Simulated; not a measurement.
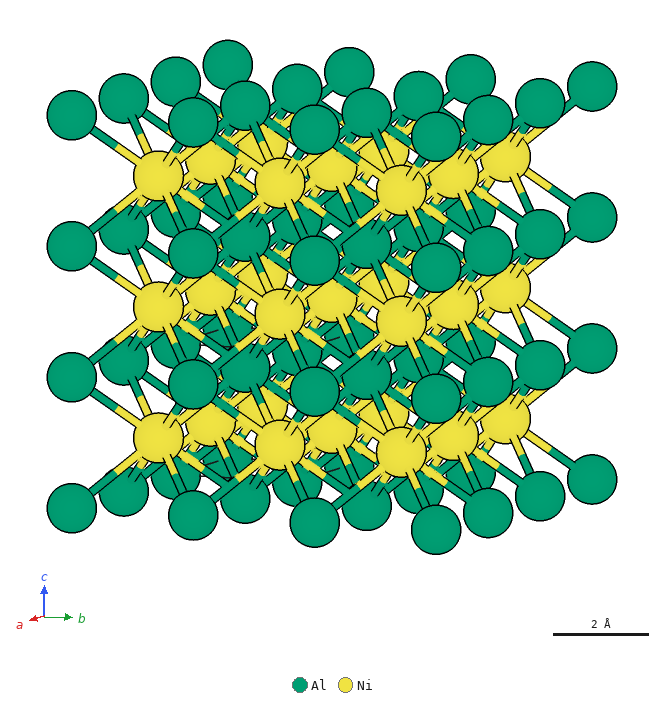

Figure 1. The structure (ball-and-stick view of the cell of the calculation, repeated 3 × 3 × 3, seen slightly off an axis). Near neighbours in the crystal (not all of them lie inside the picture): Al has 8 Ni at 2.41 Å; Ni has 8 Al at 2.41 Å.

AlNi: elastic-constant calculation (part 1 of 2)

System: AlNi (2 atoms in the cell).
Method: DFT LDA, scalar-relativistic, plane waves, PAW, no spin polarisation.

The structure derives from a Materials Project entry. It belongs to a series of runs on one base structure; here: elastic constants, atoms relaxed.

Input
```yaml
crystal:
  lattice:
    - [1.9706064024, -1.9706064024, 0.0]
    - [1.9706064024, 1.9706064024, 0.0]
    - [0.0, 0.0, 2.7898086312]
  atoms:
    - { symbol: Al, position: [0.0, 0.0, 0.0] }
    - { symbol: Ni, position: [0.5, 0.5, 0.5] }
basis:
  ecutwfc: 420
kpoints:
  mp_grid: { grid: [16, 16, 14] }
hamiltonian:
  xc: lda
scf:
  occupations: { method: fermi_dirac, width: 0.15 }
output:
  forces: true
  stress: true
  eigenvalues: true
elastic:
  mode: relaxed_ion
  amplitude: 0.005
```

Run on 1 thread of Intel Xeon @ 2.50GHz (Skylake/Cascade Lake), 189 GiB of memory available, shared host.

Command:
```bash
dft run input.yaml --threads 1 --pin off --max-ram 3072MiB --backend cpu --events-out ev --progress --plain --runs-dir out
```

Log
```
band count auto-derived: 16 (N_el = 21.0; filled up to band 11; 15 by the electrons, moments and atoms)
Engine: dft, x86_64-unknown-linux-gnu
Pseudopotentials: kind: paw
Pseudopotential: Al, paw, valence charge 3, recommended cutoff 420 eV (normal), Al.paw
Pseudopotential: Ni, paw, valence charge 18, recommended cutoff 420 eV (normal), Ni.paw
Functional definition: SPW92
  exchange = slater_x
  correlation = pw_c
Crystal: 2 atoms, lattice volume = 21.667 Å³
Basis set: ecut = 420 eV, 437 PW (Γ)
Bands: 16, of which v1, the nominal top of the filled ones, is band 11 counted from 1 (10 counted from 0)
Symmetry: 16 space group operations
Space group: P4/mmm (ITA 123), of the structure as read, at distance tolerance 2.8e-5 Å
k-points: 360 of 3584
Non-local potential: Al, projectors of the file, l = 0: 2, l = 1: 2, l = 2: 1
Non-local potential: Ni, projectors of the file, l = 0: 3, l = 1: 2, l = 2: 3, l = 3: 1
PAW form: soft (Blöchl's): semilocal exchange-correlation on the pseudo side does not see the compensation charge
PAW frozen core: Al, regenerated for the run's functional, and the local potential with it (the file was generated under x = pbe(κ = 0.804, μ = 0.2195149727645171), c = pbe(β = 0.06672455060314922))
PAW frozen core: Ni, regenerated for the run's functional, and the local potential with it (the file was generated under x = pbe(κ = 0.804, μ = 0.2195149727645171), c = pbe(β = 0.06672455060314922))
PAW one-centre angular grid: Al, 110 points (default); XC on 64 Gauss nodes
PAW one-centre angular grid: Ni, 590 points (default); XC on 64 Gauss nodes
Initial density: superposition of atomic densities (neutral atoms: chi_scale 0, normalization atom), corrected by the library's trained network
Initial wavefunctions: pseudopotential atomic-orbital guess
Functional: x = slater, c = lda
SCF iter   1: F=—  HF=-6287.667046 eV  |F-HF|=—  |Δ(HF+E_count)|=         —  Δρ=1.93e-2  dr2=3.80e-2  ethr=1.77e-3  ⟨swp⟩=4.8  Hψ=25847  notcnv=0
preconditioner: auto → none  [metal: Δε(μ)=0.015 eV  Ē_g=11.628 eV  σ=0.150 eV  W_gap=0.03  n_scr=6 (ndim 8)  ℏωp=28.8 eV  f_vac=0.000  D(μ)=0.78/eV (n_scr^D=6)  sad-step TF]
SCF iter   2: F=—  HF=-6287.661335 eV  |F-HF|=—  |Δ(HF+E_count)|=   5.71e-3  Δρ=5.77e-3  dr2=3.25e-3  ethr=1.81e-4  ⟨swp⟩=1.8  Hψ=9135  notcnv=0  defer=2
SCF iter   3: F=—  HF=-6287.660910 eV  |F-HF|=—  |Δ(HF+E_count)|=   4.25e-4  Δρ=1.14e-3  dr2=1.13e-4  ethr=1.55e-5  ⟨swp⟩=1.0  Hψ=5619  notcnv=0  defer=4
SCF iter   4: F=—  HF=-6287.660886 eV  |F-HF|=—  |Δ(HF+E_count)|=   2.42e-5  Δρ=1.18e-4  dr2=2.42e-6  ethr=5.39e-7  ⟨swp⟩=1.2  Hψ=5730  notcnv=0  defer=4
SCF iter   5: F=—  HF=-6287.660896 eV  |F-HF|=—  |Δ(HF+E_count)|=   9.82e-6  Δρ=7.09e-6  dr2=8.55e-9  ethr=1.15e-8  ⟨swp⟩=2.3  Hψ=7929  notcnv=0  defer=4
SCF iter   6: F=—  HF=-6287.660896 eV  |F-HF|=—  |Δ(HF+E_count)|=   1.16e-9  Δρ=7.59e-7  dr2=5.65e-11  ethr=4.07e-11  ⟨swp⟩=1.8  Hψ=7073  notcnv=0  defer=4
SCF iter   7: F=—  HF=-6287.660896 eV  |F-HF|=—  |Δ(HF+E_count)|=  4.55e-12  Δρ=5.90e-8  dr2=2.04e-13  ethr=2.69e-13 (applied; sched 1.00e-12)  ⟨swp⟩=2.3  Hψ=8793  notcnv=0  defer=106
SCF iter   8: F=-6287.660896 eV  HF=-6287.660896 eV  |F-HF|=9.09e-13  |Δ(HF+E_count)|=  9.09e-13  Δρ=1.05e-8  dr2=9.47e-15  ethr=1.00e-12  ⟨swp⟩=5.5  Hψ=20285  notcnv=0
SCF 1 converged in 8 iterations: F = -6287.660896 eV  dr2 = 9.47e-15
  greatest PAW one-centre occupation: 1.002 electrons in one spin orbital (limit 2), on the Ni atom at site 1 (counted from 0), in its partial waves of l = 1
Crystal: 2 atoms, lattice volume = 21.451 Å³
Symmetry: 8 space group operations
k-points: 584 of 3584
Initial density: handed on by an earlier stage of this run
Initial wavefunctions: those handed on with the density
iter 1 solved again at ethr=2.32e-6 eV; its pass at ethr=3.10e-3 eV (dr2=4.88e-4 eV) is discarded
SCF iter   1: F=—  HF=-6287.644728 eV  |F-HF|=—  |Δ(HF+E_count)|=         —  Δρ=1.78e-3  dr2=4.25e-4  ethr=2.32e-6  ⟨swp⟩=1.7  Hψ=55736  notcnv=0  defer=4
preconditioner: auto → none  [metal: Δε(μ)=0.003 eV  Ē_g=11.773 eV  σ=0.150 eV  W_gap=0.00  n_scr=6 (ndim 8)  ℏωp=28.9 eV  f_vac=0.000  D(μ)=0.75/eV (n_scr^D=6)]
SCF iter   2: F=—  HF=-6287.644624 eV  |F-HF|=—  |Δ(HF+E_count)|=   1.05e-4  Δρ=4.19e-4  dr2=2.25e-5  ethr=2.02e-6  ⟨swp⟩=1.2  Hψ=9622  notcnv=0  defer=4
SCF iter   3: F=—  HF=-6287.644606 eV  |F-HF|=—  |Δ(HF+E_count)|=   1.81e-5  Δρ=1.18e-4  dr2=1.67e-6  ethr=1.07e-7  ⟨swp⟩=2.7  Hψ=13818  notcnv=0  defer=4
SCF iter   4: F=—  HF=-6287.644609 eV  |F-HF|=—  |Δ(HF+E_count)|=   3.68e-6  Δρ=2.37e-5  dr2=6.00e-8  ethr=7.94e-9  ⟨swp⟩=2.4  Hψ=13803  notcnv=0  defer=4
SCF iter   5: F=—  HF=-6287.644609 eV  |F-HF|=—  |Δ(HF+E_count)|=   7.59e-9  Δρ=1.91e-6  dr2=3.60e-10  ethr=2.86e-10  ⟨swp⟩=1.1  Hψ=9294  notcnv=0  defer=4
SCF iter   6: F=—  HF=-6287.644609 eV  |F-HF|=—  |Δ(HF+E_count)|=  8.28e-11  Δρ=1.44e-7  dr2=2.45e-12  ethr=1.71e-12  ⟨swp⟩=2.5  Hψ=14549  notcnv=0  defer=4
SCF iter   7: F=-6287.644609 eV  HF=-6287.644609 eV  |F-HF|=0.00e0  |Δ(HF+E_count)|=  1.82e-12  Δρ=2.32e-8  dr2=7.04e-14  ethr=1.00e-12  ⟨swp⟩=4.8  Hψ=31555  notcnv=0
SCF 2 converged in 7 iterations: F = -6287.644609 eV  dr2 = 7.04e-14
Crystal: 2 atoms, lattice volume = 21.884 Å³
Basis set: ecut = 420 eV, 441 PW (Γ)
iter 1 solved again at ethr=3.99e-9 eV; its pass at ethr=3.10e-3 eV (dr2=8.37e-7 eV) is discarded
SCF iter   1: F=—  HF=-6287.671760 eV  |F-HF|=—  |Δ(HF+E_count)|=         —  Δρ=3.23e-4  dr2=8.85e-7  ethr=3.99e-9  ⟨swp⟩=2.0  Hψ=54441  notcnv=0  defer=4
preconditioner: auto → none  [metal: Δε(μ)=0.003 eV  Ē_g=11.585 eV  σ=0.150 eV  W_gap=0.01  n_scr=6 (ndim 8)  ℏωp=28.6 eV  f_vac=0.000  D(μ)=0.76/eV (n_scr^D=6)]
SCF iter   2: F=—  HF=-6287.671768 eV  |F-HF|=—  |Δ(HF+E_count)|=   7.43e-6  Δρ=1.60e-4  dr2=1.51e-7  ethr=3.99e-9  ⟨swp⟩=1.0  Hψ=9110  notcnv=0  defer=4
SCF iter   3: F=—  HF=-6287.671770 eV  |F-HF|=—  |Δ(HF+E_count)|=   2.48e-6  Δρ=1.51e-5  dr2=4.63e-9  ethr=7.19e-10  ⟨swp⟩=1.0  Hψ=9110  notcnv=0  defer=4
SCF iter   4: F=—  HF=-6287.671770 eV  |F-HF|=—  |Δ(HF+E_count)|=   1.78e-8  Δρ=1.98e-6  dr2=3.21e-10  ethr=2.20e-11  ⟨swp⟩=2.6  Hψ=14472  notcnv=0  defer=4
SCF iter   5: F=—  HF=-6287.671770 eV  |F-HF|=—  |Δ(HF+E_count)|=  7.28e-11  Δρ=2.67e-7  dr2=6.79e-12  ethr=1.53e-12  ⟨swp⟩=1.6  Hψ=10876  notcnv=0  defer=4
SCF iter   6: F=-6287.671770 eV  HF=-6287.671770 eV  |F-HF|=1.82e-12  |Δ(HF+E_count)|=  1.82e-12  Δρ=2.10e-8  dr2=4.30e-14  ethr=1.00e-12  ⟨swp⟩=3.4  Hψ=35177  notcnv=0
SCF 3 converged in 6 iterations: F = -6287.671770 eV  dr2 = 4.30e-14
Crystal: 2 atoms, lattice volume = 21.776 Å³
SCF iter   1: F=—  HF=-6287.666990 eV  |F-HF|=—  |Δ(HF+E_count)|=         —  Δρ=3.73e-5  dr2=6.35e-9  ethr=1.00e-12  ⟨swp⟩=8.3  Hψ=64840  notcnv=0  defer=3
preconditioner: auto → none  [metal: Δε(μ)=0.014 eV  Ē_g=11.631 eV  σ=0.150 eV  W_gap=0.02  n_scr=6 (ndim 8)  ℏωp=28.7 eV  f_vac=0.000  D(μ)=0.76/eV (n_scr^D=6)]
SCF iter   2: F=—  HF=-6287.666990 eV  |F-HF|=—  |Δ(HF+E_count)|=   9.68e-8  Δρ=1.87e-5  dr2=1.59e-9  ethr=1.00e-12  ⟨swp⟩=1.0  Hψ=14017  notcnv=0  defer=3
SCF iter   3: F=—  HF=-6287.666990 eV  |F-HF|=—  |Δ(HF+E_count)|=   3.23e-8  Δρ=1.65e-7  dr2=2.91e-12  ethr=1.00e-12  ⟨swp⟩=1.0  Hψ=9106  notcnv=0  defer=3
SCF iter   4: F=-6287.666990 eV  HF=-6287.666990 eV  |F-HF|=2.73e-12  |Δ(HF+E_count)|=  3.64e-12  Δρ=3.79e-9  dr2=1.47e-15  ethr=1.00e-12  ⟨swp⟩=4.3  Hψ=30512  notcnv=0
SCF 4 converged in 4 iterations: F = -6287.666990 eV  dr2 = 1.47e-15
Crystal: 2 atoms, lattice volume = 21.559 Å³
SCF iter   1: F=—  HF=-6287.653450 eV  |F-HF|=—  |Δ(HF+E_count)|=         —  Δρ=9.91e-5  dr2=4.36e-8  ethr=1.00e-12  ⟨swp⟩=8.3  Hψ=64927  notcnv=0  defer=6
preconditioner: auto → none  [metal: Δε(μ)=0.008 eV  Ē_g=11.724 eV  σ=0.150 eV  W_gap=0.01  n_scr=6 (ndim 8)  ℏωp=28.8 eV  f_vac=0.000  D(μ)=0.75/eV (n_scr^D=6)]
SCF iter   2: F=—  HF=-6287.653451 eV  |F-HF|=—  |Δ(HF+E_count)|=   6.63e-7  Δρ=4.95e-5  dr2=1.09e-8  ethr=1.00e-12  ⟨swp⟩=1.0  Hψ=14017  notcnv=0  defer=6
SCF iter   3: F=—  HF=-6287.653451 eV  |F-HF|=—  |Δ(HF+E_count)|=   2.21e-7  Δρ=6.47e-8  dr2=4.33e-13  ethr=1.00e-12  ⟨swp⟩=1.0  Hψ=9098  notcnv=0  defer=6
SCF iter   4: F=-6287.653451 eV  HF=-6287.653451 eV  |F-HF|=9.09e-13  |Δ(HF+E_count)|=    0.00e0  Δρ=1.92e-8  dr2=4.11e-14  ethr=1.00e-12  ⟨swp⟩=4.3  Hψ=30440  notcnv=0
SCF 5 converged in 4 iterations: F = -6287.653451 eV  dr2 = 4.11e-14
iter 1 solved again at ethr=2.30e-6 eV; its pass at ethr=3.10e-3 eV (dr2=4.83e-4 eV) is discarded
SCF iter   1: F=—  HF=-6287.645462 eV  |F-HF|=—  |Δ(HF+E_count)|=         —  Δρ=1.88e-3  dr2=4.08e-4  ethr=2.30e-6  ⟨swp⟩=1.9  Hψ=34736  notcnv=0  defer=1
preconditioner: auto → none  [metal: Δε(μ)=0.002 eV  Ē_g=11.769 eV  σ=0.150 eV  W_gap=0.00  n_scr=6 (ndim 8)  ℏωp=28.9 eV  f_vac=0.000  D(μ)=0.75/eV (n_scr^D=6)]
SCF iter   2: F=—  HF=-6287.645372 eV  |F-HF|=—  |Δ(HF+E_count)|=   9.00e-5  Δρ=4.83e-4  dr2=1.70e-5  ethr=1.94e-6  ⟨swp⟩=1.2  Hψ=5903  notcnv=0  defer=2
SCF iter   3: F=—  HF=-6287.645355 eV  |F-HF|=—  |Δ(HF+E_count)|=   1.69e-5  Δρ=1.36e-4  dr2=1.65e-6  ethr=8.10e-8  ⟨swp⟩=2.5  Hψ=8143  notcnv=0  defer=2
SCF iter   4: F=—  HF=-6287.645360 eV  |F-HF|=—  |Δ(HF+E_count)|=   4.66e-6  Δρ=2.55e-5  dr2=7.10e-8  ethr=7.86e-9  ⟨swp⟩=2.5  Hψ=8699  notcnv=0  defer=2
SCF iter   5: F=—  HF=-6287.645360 eV  |F-HF|=—  |Δ(HF+E_count)|=   5.49e-9  Δρ=1.75e-6  dr2=2.96e-10  ethr=3.38e-10  ⟨swp⟩=1.1  Hψ=5662  notcnv=0  defer=2
SCF iter   6: F=—  HF=-6287.645360 eV  |F-HF|=—  |Δ(HF+E_count)|=  8.46e-11  Δρ=9.73e-8  dr2=1.22e-12  ethr=1.41e-12  ⟨swp⟩=2.3  Hψ=8986  notcnv=0  defer=2
SCF iter   7: F=—  HF=-6287.645360 eV  |F-HF|=—  |Δ(HF+E_count)|=  9.09e-13  Δρ=3.67e-8  dr2=1.57e-13  ethr=1.00e-12  ⟨swp⟩=4.5  Hψ=19000  notcnv=0
SCF iter   8: F=-6287.645360 eV  HF=-6287.645360 eV  |F-HF|=1.82e-12  |Δ(HF+E_count)|=    0.00e0  Δρ=4.82e-9  dr2=2.86e-15  ethr=1.00e-12  ⟨swp⟩=4.0  Hψ=17066  notcnv=0
SCF 6 converged in 8 iterations: F = -6287.645360 eV  dr2 = 2.86e-15
iter 1 solved again at ethr=1.15e-8 eV; its pass at ethr=3.10e-3 eV (dr2=2.42e-6 eV) is discarded
SCF iter   1: F=—  HF=-6287.672487 eV  |F-HF|=—  |Δ(HF+E_count)|=         —  Δρ=3.05e-4  dr2=2.47e-6  ethr=1.15e-8  ⟨swp⟩=2.1  Hψ=33210  notcnv=0  defer=4
preconditioner: auto → none  [metal: Δε(μ)=0.026 eV  Ē_g=11.588 eV  σ=0.150 eV  W_gap=0.04  n_scr=6 (ndim 8)  ℏωp=28.6 eV  f_vac=0.000  D(μ)=0.76/eV (n_scr^D=6)]
SCF iter   2: F=—  HF=-6287.672492 eV  |F-HF|=—  |Δ(HF+E_count)|=   5.52e-6  Δρ=1.43e-4  dr2=2.50e-7  ethr=1.15e-8  ⟨swp⟩=1.0  Hψ=5607  notcnv=0  defer=4
SCF iter   3: F=—  HF=-6287.672494 eV  |F-HF|=—  |Δ(HF+E_count)|=   1.84e-6  Δρ=2.81e-5  dr2=1.76e-8  ethr=1.19e-9  ⟨swp⟩=1.0  Hψ=5607  notcnv=0  defer=4
SCF iter   4: F=—  HF=-6287.672494 eV  |F-HF|=—  |Δ(HF+E_count)|=   6.32e-8  Δρ=4.44e-6  dr2=2.54e-10  ethr=8.37e-11  ⟨swp⟩=2.4  Hψ=7576  notcnv=0  defer=4
SCF iter   5: F=—  HF=-6287.672494 eV  |F-HF|=—  |Δ(HF+E_count)|=   1.77e-9  Δρ=2.92e-7  dr2=1.73e-12  ethr=1.21e-12  ⟨swp⟩=2.0  Hψ=8010  notcnv=0  defer=4
SCF iter   6: F=-6287.672494 eV  HF=-6287.672494 eV  |F-HF|=0.00e0  |Δ(HF+E_count)|=  7.28e-12  Δρ=1.60e-8  dr2=5.51e-15  ethr=1.00e-12  ⟨swp⟩=4.2  Hψ=18752  notcnv=0
SCF 7 converged in 6 iterations: F = -6287.672494 eV  dr2 = 5.51e-15
SCF iter   1: F=—  HF=-6287.667170 eV  |F-HF|=—  |Δ(HF+E_count)|=         —  Δρ=3.48e-5  dr2=5.52e-9  ethr=1.00e-12  ⟨swp⟩=8.1  Hψ=39629  notcnv=0  defer=3
preconditioner: auto → none  [metal: Δε(μ)=0.010 eV  Ē_g=11.631 eV  σ=0.150 eV  W_gap=0.02  n_scr=6 (ndim 8)  ℏωp=28.7 eV  f_vac=0.000  D(μ)=0.75/eV (n_scr^D=6)]
SCF iter   2: F=—  HF=-6287.667170 eV  |F-HF|=—  |Δ(HF+E_count)|=   9.07e-8  Δρ=1.74e-5  dr2=1.38e-9  ethr=1.00e-12  ⟨swp⟩=1.0  Hψ=8641  notcnv=0  defer=2
SCF iter   3: F=-6287.667170 eV  HF=-6287.667170 eV  |F-HF|=2.73e-12  |Δ(HF+E_count)|=   3.02e-8  Δρ=1.71e-8  dr2=1.82e-14  ethr=1.00e-12  ⟨swp⟩=3.8  Hψ=20810  notcnv=0
SCF 8 converged in 3 iterations: F = -6287.667170 eV  dr2 = 1.82e-14
SCF iter   1: F=—  HF=-6287.653637 eV  |F-HF|=—  |Δ(HF+E_count)|=         —  Δρ=1.04e-4  dr2=4.83e-8  ethr=1.00e-12  ⟨swp⟩=8.2  Hψ=39535  notcnv=0  defer=2
preconditioner: auto → none  [metal: Δε(μ)=0.013 eV  Ē_g=11.726 eV  σ=0.150 eV  W_gap=0.02  n_scr=6 (ndim 8)  ℏωp=28.8 eV  f_vac=0.000  D(μ)=0.75/eV (n_scr^D=6)]
SCF iter   2: F=—  HF=-6287.653638 eV  |F-HF|=—  |Δ(HF+E_count)|=   8.00e-7  Δρ=5.22e-5  dr2=1.21e-8  ethr=1.00e-12  ⟨swp⟩=1.0  Hψ=8640  notcnv=0  defer=2
SCF iter   3: F=—  HF=-6287.653638 eV  |F-HF|=—  |Δ(HF+E_count)|=   2.67e-7  Δρ=1.17e-7  dr2=1.53e-12  ethr=1.00e-12  ⟨swp⟩=1.0  Hψ=5601  notcnv=0  defer=2
SCF iter   4: F=-6287.653638 eV  HF=-6287.653638 eV  |F-HF|=0.00e0  |Δ(HF+E_count)|=    0.00e0  Δρ=2.92e-8  dr2=8.59e-14  ethr=1.00e-12  ⟨swp⟩=4.4  Hψ=18848  notcnv=0
SCF 9 converged in 4 iterations: F = -6287.653638 eV  dr2 = 8.59e-14
Symmetry: 4 space group operations
k-points: 962 of 3584
iter 1 solved again at ethr=2.37e-7 eV; its pass at ethr=3.10e-3 eV (dr2=4.99e-5 eV) is discarded
```

Time and hardware: the LDA elastic-constant run behind this (2 atoms in its input) needed 6 min of wall time on one thread of Intel Xeon at 2.5 GHz (Skylake/Cascade Lake). The machine was shared, so the time is rough. The program was a development build.
